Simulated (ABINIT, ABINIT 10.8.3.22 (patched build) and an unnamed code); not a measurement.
# Excitons of Ca2Si (Fm-3m): kernels and approximations

Aim: the absorption spectrum of Ca2Si (Fm-3m) with electron-hole interaction, and what each part of the kernel does.

Method: LDA and many-body steps on it, plane waves, in ABINIT 10.8.3.22 (patched build) and the unnamed code.

**1. The starting structure**

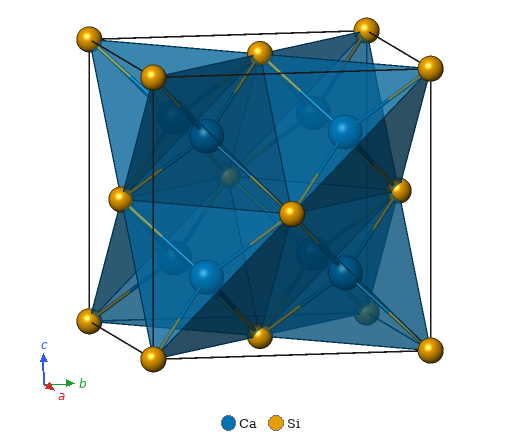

Start, viewed slightly off an axis; calcium blue, silicon orange. This picture shows the conventional cell, with its axes. Some periodic images of atoms are drawn too.

The cell and positions are those that the Materials Project relaxed with its own functionals (PBE, PBE+U or r2SCAN), kept fixed.

**2. Empty states on the mesh, 2×2×2 mesh, 61 bands**

This step: ABINIT 10.8.3.22 (patched build); DFT, LDA, plane waves, norm-conserving pseudopotentials.

The sums over transitions need many empty states on a uniform mesh; this step solves for them.

Contents of run.abi:

```
acell 3*1.0 Angstrom
rprim 
  -0.000000000000 3.585232820000 3.585232820000
  3.585232820000 -0.000000000000 3.585232820000
  3.585232820000 3.585232820000 -0.000000000000
ntypat 2
znucl 20 14
natom 3
typat 1 1 2
xred 
  0.750000000000 0.750000000000 0.750000000000
  0.250000000000 0.250000000000 0.250000000000
  0.000000000000 0.000000000000 0.000000000000
pp_dirpath "pseudos"
pseudos "Ca.upf, Si.upf"
ecut 30
ngkpt 2 2 2
nshiftk 1
shiftk 0 0 0
kptopt 1
chksymbreak 0
iscf -2
irdden 1
istwfk *1
nband 61
nbdbuf 4
tolwfr 1e-09
nstep 60
prtvol 0
indata_prefix "in"
outdata_prefix "out"
tmpdata_prefix "tmp"
```

On the command line:

```
> abinit run.abi > log
```

Numbers of over 12 decimals in the logs are rounded to 6 here.

What it wrote:

```text
.Version 10.8.3.22 of ABINIT. v10.8.2 released Aug 2026.

 Symmetries : space group Fm -3 m (#225); Bravais cF (face-center cubic)
[... echo of the input left out ...]
== DATASET  1 ==================================================================
-   mpi_nproc: 1, omp_nthreads: -1 (-1 if OMP is not activated)

--- !DatasetInfo
iteration_state: {dtset: 1, }
dimensions: {natom: 3, nkpt: 3, mband: 61, nsppol: 1, nspinor: 1, nspden: 1, mpw: 4910, }
cutoff_energies: {ecut:  30.0, pawecutdg:  -1.0, }
[...]
0.80851    0.80851    0.86348    0.86348    0.99805    0.99805    1.03191    1.03191
   1.03191    1.05811    1.05811    1.05811    1.07439    1.07439    1.07439    1.08368
   1.08840    1.09514    1.09514    1.09514    1.13280
 prteigrs : prtvol=0 or 1, do not print more k-points.

== END DATASET(S) ==============================================================
================================================================================

 -outvars: echo values of variables after computation  --------
            nband          61
             nkpt           3
          spgroup         225
 [... the other variables as echoed above ...]

 Calculation completed.
```

The job ended after 20 s (1 MPI rank of Arm Neoverse V2, shared host; peak memory 0.08 GiB).

This step gave:

```
gap                                                           : 0.5089 eV
k of the valence top                                          : 0.5, 0.5, 0
k of the conduction bottom                                    : 0.5, 0.5, 0
least direct gap                                              : 0.5089 eV
k points computed                                             : 3
lowest point of the top converged band, above the valence top : 26.07 eV
```

On this mesh the gap is 0.509 eV.

The density comes from a self-consistent run that is not shown.

**3. Screening, 2×2×2 mesh, 57 bands, screening to 98 eV**

The RPA dielectric matrix is built and inverted for each q.

This step: RPA screening on LDA, plane waves, norm-conserving pseudopotentials.

run.abi, as its differences from that of step 2:

```diff
@@ -21,10 +21,11 @@
 chksymbreak 0
-iscf -2
-irdden 1
 istwfk *1
-nband 61
-nbdbuf 4
-tolwfr 1e-09
-nstep 60
-prtvol 0
+occopt 1
+irdwfk 1
+optdriver 3
+nband 57
+ecuteps 3.6
+inclvkb 2
+awtr 1
+symchi 1
 indata_prefix "in"
```

On the command line:

```
> abinit run.abi > log
```

What it wrote:

```text
.Version 10.8.3.22 of ABINIT. v10.8.2 released Aug 2026.

 Symmetries : space group Fm -3 m (#225); Bravais cF (face-center cubic)
[... echo of the input left out ...]
== DATASET  1 ==================================================================
-   mpi_nproc: 1, omp_nthreads: -1 (-1 if OMP is not activated)

--- !DatasetInfo
iteration_state: {dtset: 1, }
dimensions: {natom: 3, nkpt: 3, mband: 57, nsppol: 1, nspinor: 1, nspden: 1, mpw: 4910, }
cutoff_energies: {ecut:  30.0, pawecutdg:  -1.0, }
[...]
--------------------------------------------------------------------------------
[... chi0 elements left out ...]
 For q-point:  0.000010 0.000020 0.000030
  dielectric constant =  68.1967
  dielectric constant without local fields =  90.4089

  Average fulfillment of the sum rule on Im[epsilon] for q-point    1 :     53.94  [%]
[... wings left out ...]
  q-point number  2        q = ( 0.500000, 0.000000, 0.000000) [r.l.u.]
--------------------------------------------------------------------------------
[... chi0 elements left out ...]
  Average fulfillment of the sum rule on Im[epsilon] for q-point    2 :     61.58  [%]

 [... 1 further q-points ...]
```

Wall time 7.4 s (1 MPI rank); peak memory 0.19 GiB.

This step gave:

- ε∞ with local fields, on this mesh, along the program's q direction: 68.20
- the same without local fields: 90.41
- plasma frequency: 18.95 eV
- plane waves in the screening matrix: 181

Local fields lower ε∞ by 25 %. On a Γ-centred mesh this coarse the value itself is usually too large, while a short band sum pulls it down.

**4. Self-energy, 2×2×2 mesh, 57 bands, screening to 98 eV**

The self-energy is evaluated for the states that the input lists, and the levels follow from it, in one-shot runs by the linearised quasiparticle equation.

This step: G0W0 on LDA, plane waves, norm-conserving pseudopotentials.

run.abi, as its differences from that of step 3:

```diff
@@ -24,8 +24,17 @@
 irdwfk 1
-optdriver 3
+optdriver 4
 nband 57
+gwcalctyp 0
+ecutsigx 30
+symsigma 1
+nkptgw 2
+kptgw 
+  0.5000000000 0.5000000000 0.0000000000
+  0.0000000000 0.0000000000 0.0000000000
+bdgw 
+  11 14
+  10 15
 ecuteps 3.6
-inclvkb 2
-awtr 1
-symchi 1
+irdscr 1
+ppmodel 1
 indata_prefix "in"
```

On the command line:

```
> abinit run.abi > log
```

What it wrote:

```text
.Version 10.8.3.22 of ABINIT. v10.8.2 released Aug 2026.

 Symmetries : space group Fm -3 m (#225); Bravais cF (face-center cubic)
[... echo of the input left out ...]
== DATASET  1 ==================================================================
-   mpi_nproc: 1, omp_nthreads: -1 (-1 if OMP is not activated)

--- !DatasetInfo
iteration_state: {dtset: 1, }
dimensions: {natom: 3, nkpt: 3, mband: 57, nsppol: 1, nspinor: 1, nspden: 1, mpw: 4910, }
cutoff_energies: {ecut:  30.0, pawecutdg:  -1.0, }
[...]
Band     E0 <VxcDFT>   SigX SigC(E0)      Z dSigC/dE  Sig(E)    E-E0       E
[...]
14   5.307 -11.657  -5.687  -4.048   0.761  -0.315 -10.195   1.462   6.769
       15   5.307 -11.657  -5.687  -4.048   0.761  -0.315 -10.195   1.462   6.769

== END DATASET(S) ==============================================================
================================================================================

 -outvars: echo values of variables after computation  --------
           etotal      0.0000000000E+00
            nband          57
             nkpt           3
          spgroup         225
 [... the other variables as echoed above ...]

 Calculation completed.
```

Run time: 5.3 s. Hardware: 1 MPI rank; peak memory 0.2 GiB.

Numbers from this step:

```yaml
g0w0_gap_on_the_points_computed: 1.044 eV
starting_gap_on_the_mesh: 0.5089 eV
k_of_the_valence_top: 0.5, 0.5, 0
k_of_the_conduction_bottom: 0.5, 0.5, 0
least_direct_g0w0_gap_on_the_computed_points: 1.044 eV
```

The gap on the mesh goes from 0.51 eV to 1.04 eV, a correction of +0.54 eV.

The gap opens by 0.535 eV; the next steps shift the empty bands rigidly by 0.535 eV.

**5. Excitons**

Optical absorption needs the electron-hole interaction, solved here in a basis of vertical transitions on the mesh.

This step: Bethe-Salpeter equation on LDA with a scissors shift, plane waves, norm-conserving pseudopotentials.

run.abi, as its differences from that of step 4:

```diff
@@ -24,17 +24,17 @@
 irdwfk 1
-optdriver 4
-nband 57
-gwcalctyp 0
-ecutsigx 30
-symsigma 1
-nkptgw 2
-kptgw 
-  0.5000000000 0.5000000000 0.0000000000
-  0.0000000000 0.0000000000 0.0000000000
-bdgw 
-  11 14
-  10 15
+optdriver 99
+bs_calctype 1
+mbpt_sciss 0.535 eV
+bs_loband 10
+nband 21
+bs_exchange_term 1
+bs_coulomb_term 11
+bs_coupling 0
+bs_algorithm 1
+bs_freq_mesh 0 7 0.05 eV
+zcut 0.15 eV
 ecuteps 3.6
+ecutwfn 15
+inclvkb 2
 irdscr 1
-ppmodel 1
 indata_prefix "in"
```

On the command line:

```
> abinit run.abi > log
```

What it wrote:

```text
.Version 10.8.3.22 of ABINIT. v10.8.2 released Aug 2026.

 Symmetries : space group Fm -3 m (#225); Bravais cF (face-center cubic)
[... echo of the input left out ...]
== DATASET  1 ==================================================================
-   mpi_nproc: 1, omp_nthreads: -1 (-1 if OMP is not activated)

--- !DatasetInfo
iteration_state: {dtset: 1, }
dimensions: {natom: 3, nkpt: 3, mband: 21, nsppol: 1, nspinor: 1, nspden: 1, mpw: 1759, }
cutoff_energies: {ecut:  15.0, pawecutdg:  -1.0, }
electrons: {nelect:   2.40000000E+01, charge:   0.00000000E+00, occopt:   1.00000000E+00, tsmear:   1.00000000E-02, }

 Exciton: Calculation of dielectric properties by solving the Bethe-Salpeter equation
 in frequency domain and reciprocal space on a transitions basis set.
 Based on a program developed by L. Reining, V. Olevano, F. Sottile,
 S. Albrecht, and G. Onida. Incorporated in ABINIT by M. Giantomassi.

.Using double precision arithmetic ; gwpc =  8

[... cell and pseudopotentials left out ...]
--------------------------------------------------------------------------------

 ==== K-mesh for the wavefunctions ====
 Number of points in the irreducible wedge :     3
[... list of points left out ...]
 Together with 48 symmetry operations and time-reversal symmetry
 yields     8 points in the full Brillouin Zone.

 ==== Q-mesh for the screening function ====
 Number of points in the irreducible wedge :     3
[... list of points left out ...]
 Together with 48 symmetry operations and time-reversal symmetry
 yields     8 points in the full Brillouin Zone.

 vcoul_init : cutoff-mode = AUXILIARY_FUNCTION
 q-points for optical limit:   1
     1)      0.000010    0.000020    0.000030
 setmesh: FFT mesh size selected  =    25x   25x   25
          total number of points  =        15625

 ==== Fundamental parameters for the solution of the Bethe-Salpeter equation: ====
 Algorithm: Direct diagonalization.
 Dimension of the v, W matrices,  npweps  = 181
 Cutoff for the wavefunctions,    npwwfn  = 1759
 Number of k-points in the IBZ,   nkibz   = 3
 Highest empty band included,     nband   = 21
 === Spin UP ===
 Number of resonant transitions          216
 Lowest occupied state                   10
 Highest occupied state                  12
 Lowest unoccupied state                 13
 Highest unoccupied state                21
 Minimum frequency [eV]           Emin    =   0.00
 Maximum frequency [eV]           Emax    =   7.00
 Frequency step [eV]              dE      =   0.05
 Lorentzian broadening [eV]       eta     =   0.15
 RPA L0 with KS energies and KS wavefunctions
 Scissors operator energy [eV] =          0.53
 Local fields effects (v term) included
 Excitonic effects (W term) included
 Full W_GG' included
 W is read from an external SCR file
 Resonant-only calculation (Hermitian case)

 Calculating epsilon_Macro(q-->0,w), along the following directions:
 q = (  1.245104  0.000000  0.000000) [r.l.u.]
 q = (  0.000000  1.245104  0.000000) [r.l.u.]
 q = (  0.000000  0.000000  1.245104) [r.l.u.]
 q = (  0.000000  1.078292  1.078292) [r.l.u.]
 q = (  1.078292  0.000000  1.078292) [r.l.u.]
 q = (  1.078292  1.078292  0.000000) [r.l.u.]
 Number of electrons calculated from density =   23.9930; Expected =   24.0000
 average of density, n =  0.038575
 r_s =    1.8360
 omega_plasma =   18.9456 [eV]

. Writing resonant excitonic Hamiltonian on file out_BSR; file size=   0.00 [Gb].
 Direct diagonalization of the resonant excitonic Hamiltonian, Matrix size= 216
. Using LAPACK sequential version.
 Excitonic eigenvalues in eV up to n=   32
   1.00630   1.03335   1.03338   1.07782   1.07785   1.09480   2.04465   2.06023
   2.06025   2.13077   2.13513   2.13516   2.54121   2.54122   2.54996   2.57146
   2.57146   2.57529   2.68202   2.70264   2.70265   2.94281   2.94753   2.95028
   2.95041   2.95875   2.96471   2.96476   2.96861   2.97712   2.97820   2.97829

 First excitonic eigenvalue=    1.01 [eV]
 Last  excitonic eigenvalue=    8.41 [eV]

 GW  direct gap       1.04  0.00 [eV]
 EXC direct gap       1.01  0.00 [eV]
 EXC binding energy   0.04  0.00 [eV]

 Excitonic eigenvalues up to the GW energy gap [eV]
  1 (  1.01  0.00)
  2 (  1.03  0.00)
  3 (  1.03  0.00)

 Macroscopic dielectric function:
 omega [eV] <KS_RPA_nlf>  <GW_RPA_nlf>  <BSE>
   0.0000  82.9242   0.0000  49.6706   0.0000  47.9859   0.0000
   0.0500  83.2992   3.3117  49.7414   0.4601  48.0495   0.4108
   0.1000  84.4311   6.9227  49.9551   0.9313  48.2415   0.8308
   0.1500  86.3325  11.1924  50.3164   1.4256  48.5656   1.2699
   0.2000  88.9871  16.6170  50.8328   1.9564  49.0286   1.7390
   0.2500  92.2532  23.9389  51.5160   2.5396  49.6397   2.2509
   0.3000  95.6085  34.2833  52.3812   3.1947  50.4122   2.8213
   0.3500  97.5173  49.1850  53.4492   3.9470  51.3631   3.4700
   0.4000  94.1667  69.8087  54.7463   4.8299  52.5145   4.2230
   0.4500  78.7012  93.4482  56.3061   5.8888  53.8945   5.1149

 Writing KS-RPA macroscopic dielectric function without local fields to file: out_RPA_NLF_MDF
 Writing GW-RPA macroscopic dielectric function without local fields to file: out_GW_NLF_MDF
 Writing EXC Macroscopic dielectric function to file: out_EXC_MDF

== END DATASET(S) ==============================================================
================================================================================

 -outvars: echo values of variables after computation  --------
           etotal      0.0000000000E+00
            nband          21
             nkpt           3
          spgroup         225
 [... the other variables as echoed above ...]

 Calculation completed.
```

The job ended after 6.8 s (1 MPI rank; peak memory 0.09 GiB).

Numbers from this step:

- direct gap of the transition levels: 1.044 eV
- transitions in the window: 216
- first strong exciton (over a fiftieth of the strongest listed): 1.078 eV
- lowest state: 1.006 eV
- binding of the lowest state below the direct gap: 0.03770 eV
- Coulomb term of one mesh cell: 0.06638 eV

The binding is 0.57 times the screened Coulomb term of one mesh cell (0.07 eV), so it is not shown settled.

The lowest state lies at 1.006 eV, 0.038 eV under the direct gap.

Lines within 3 meV are set at the lowest of them, and the highest group, which the list may cut short, is left out; lines within 3 meV are set at the lowest of them, and the highest group, which the list may cut short, is left out. Exciton lines, with heights relative to the strongest:

```tsv
position (eV)	lines merged	oscillator strength, relative
1.006	1	0.0
1.033	2	1.1
1.078	2	100
1.095	1	52
2.045	1	0.0
2.060	2	1.9
2.131	1	30
2.135	2	48
2.541	2	3.6
```

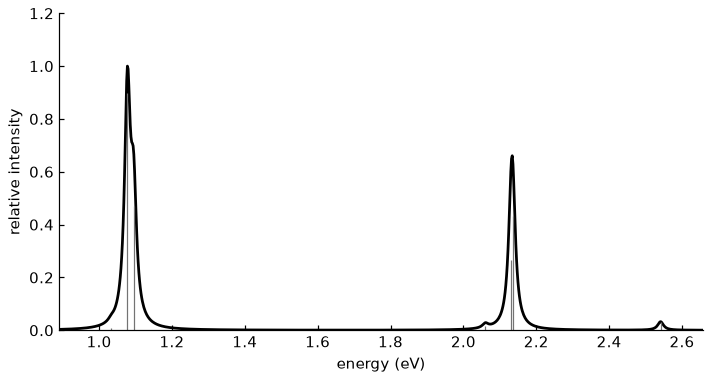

The exciton spectrum, broadened with Lorentzians of width 0.019 eV; bars mark the lines.

The ε₂ has structure finer than the step of the table below, so its rows give means over 0.5 eV, whole bins alone (the curve runs from 0 to 6.95 eV). Peaks (eV: height): BSE 1.10: 107, 2.15: 61.4, 3.15: 37.0; no electron-hole interaction 1.05: 110, 2.10: 56.2, 3.10: 48.8; Kohn-Sham, no shift 0.50: 108, 1.55: 55.2, 2.60: 48.9.

Mean over the three Cartesian directions of q; broadening 0.15 eV; transition window only. Limits: finite bands, cutoff and mesh; coarse k mesh; exciton not shown settled in the k mesh. The ε₂ by photon energy; means over each step:

```tsv
photon energy (eV)	BSE	no electron-hole interaction	Kohn-Sham, no shift
0.5	7.45	8.85	66.3
1.0	64.9	67.8	15.5
1.5	20.7	18.0	35.9
2.0	37.1	35.2	29.0
2.5	33.3	29.6	38.0
3.0	26.0	37.9	10.3
3.5	11.2	12.1	9.11
4.0	7.48	8.54	9.87
4.5	12.6	10.6	4.73
5.0	9.39	5.02	3.15
5.5	4.94	3.08	3.84
6.0	4.54	4.02	1.32
6.5	2.73	1.45	0.429
```

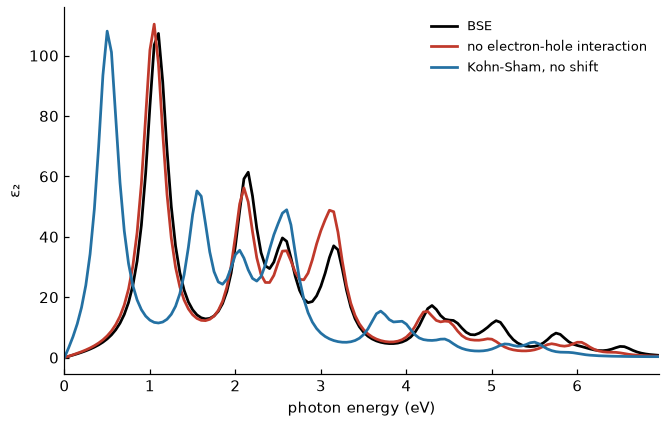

ε₂ against photon energy.

**6. Triplet (no exchange term)**

run.abi, as its differences from that of step 5:

```diff
@@ -28,4 +28,4 @@
 bs_loband 10
-nband 21
-bs_exchange_term 1
+nband 16
+bs_exchange_term 0
 bs_coulomb_term 11
@@ -33,3 +33,3 @@
 bs_algorithm 1
-bs_freq_mesh 0 7 0.05 eV
+bs_freq_mesh 0 5 0.05 eV
 zcut 0.15 eV
```

On the command line:

```
> abinit run.abi > log
```

What it wrote:

```text
.Version 10.8.3.22 of ABINIT. v10.8.2 released Aug 2026.

 Symmetries : space group Fm -3 m (#225); Bravais cF (face-center cubic)
[... echo of the input left out ...]
== DATASET  1 ==================================================================
-   mpi_nproc: 1, omp_nthreads: -1 (-1 if OMP is not activated)

--- !DatasetInfo
iteration_state: {dtset: 1, }
dimensions: {natom: 3, nkpt: 3, mband: 16, nsppol: 1, nspinor: 1, nspden: 1, mpw: 1759, }
cutoff_energies: {ecut:  15.0, pawecutdg:  -1.0, }
electrons: {nelect:   2.40000000E+01, charge:   0.00000000E+00, occopt:   1.00000000E+00, tsmear:   1.00000000E-02, }

 Exciton: Calculation of dielectric properties by solving the Bethe-Salpeter equation
 in frequency domain and reciprocal space on a transitions basis set.
 Based on a program developed by L. Reining, V. Olevano, F. Sottile,
 S. Albrecht, and G. Onida. Incorporated in ABINIT by M. Giantomassi.

.Using double precision arithmetic ; gwpc =  8

[... cell and pseudopotentials left out ...]
--------------------------------------------------------------------------------

 ==== K-mesh for the wavefunctions ====
 Number of points in the irreducible wedge :     3
[... list of points left out ...]
 Together with 48 symmetry operations and time-reversal symmetry
 yields     8 points in the full Brillouin Zone.

 ==== Q-mesh for the screening function ====
 Number of points in the irreducible wedge :     3
[... list of points left out ...]
 Together with 48 symmetry operations and time-reversal symmetry
 yields     8 points in the full Brillouin Zone.

 vcoul_init : cutoff-mode = AUXILIARY_FUNCTION
 q-points for optical limit:   1
     1)      0.000010    0.000020    0.000030
 setmesh: FFT mesh size selected  =    25x   25x   25
[...]
average of density, n =  0.038575
 r_s =    1.8360
 omega_plasma =   18.9456 [eV]

. Writing resonant excitonic Hamiltonian on file out_BSR; file size=   0.00 [Gb].
 Direct diagonalization of the resonant excitonic Hamiltonian, Matrix size= 96
. Using LAPACK sequential version.
 Excitonic eigenvalues in eV up to n=   32
   0.97220   0.97223   0.98113   0.98571   1.01728   1.01730   1.98369   1.98414
   1.98537   1.98557   2.02985   2.02990   2.40789   2.40792   2.45417   2.48618
   2.48619   2.49674   2.49676   2.49832   2.51069   2.86319   2.86321   2.91778
   2.91799   2.92389   2.92646   2.93406   2.94455   2.95199   2.95236   2.95443

 First excitonic eigenvalue=    0.97 [eV]
 Last  excitonic eigenvalue=    6.35 [eV]

 GW  direct gap       1.04  0.00 [eV]
 EXC direct gap       0.97  0.00 [eV]
 EXC binding energy   0.07  0.00 [eV]

 Excitonic eigenvalues up to the GW energy gap [eV]
  1 (  0.97  0.00)
  2 (  0.97  0.00)
  3 (  0.98  0.00)
  4 (  0.99  0.00)
  5 (  1.02  0.00)
  6 (  1.02  0.00)

 Macroscopic dielectric function:
 omega [eV] <KS_RPA_nlf>  <GW_RPA_nlf>  <BSE>
   0.0000  80.9785   0.0000  47.9512   0.0000  55.1756   0.0000
   0.0500  81.3532   3.3099  48.0218   0.4588  55.2728   0.6401
   0.1000  82.4842   6.9191  48.2349   0.9288  55.5668   1.2980
[...]
0.4000  92.2015  69.7939  53.0136   4.8198  62.2412   6.9973
   0.4500  76.7308  93.4314  54.5699   5.8774  64.4438   8.6409

 Writing KS-RPA macroscopic dielectric function without local fields to file: out_RPA_NLF_MDF
 Writing GW-RPA macroscopic dielectric function without local fields to file: out_GW_NLF_MDF
 Writing EXC Macroscopic dielectric function to file: out_EXC_MDF

== END DATASET(S) ==============================================================
================================================================================

 -outvars: echo values of variables after computation  --------
           etotal      0.0000000000E+00
            nband          16
             nkpt           3
          spgroup         225
 [... the other variables as echoed above ...]

 Calculation completed.
```

Run time: 2.9 s. Hardware: 1 MPI rank; peak memory 0.09 GiB.

The lowest triplet lies at 0.972 eV; without spin-orbit coupling triplets are dark, so no spectrum is read.

(Continued in part 2 of 3.)

[Paths, hosts, dates, memory and timing lines, banners, echoed tables and standing remarks are left out of the program output.]

[Logs are printed without paths, hosts, clocks, repeated set-up lines and the standing remarks that a program may print on its own settings, such as how far it seeks lower states.]

[Runs of the session that timed out or met a known fault of the program may be left out.]

[Hosts, paths, dates, database ids (printed as entryN), source tags and the programs' standing remarks are cut or masked in the printed files.]

[G0W0 gaps are taken among the corrected bands and points alone; a level outside them can change the order at an edge.]

[Where the unnamed code stands beside ABINIT at settings called matched, ABINIT's density can come from a denser mesh and the files from another edition; pairs whose starting gaps differed by over 0.03 eV were left out, so agreement reads better than it is.]
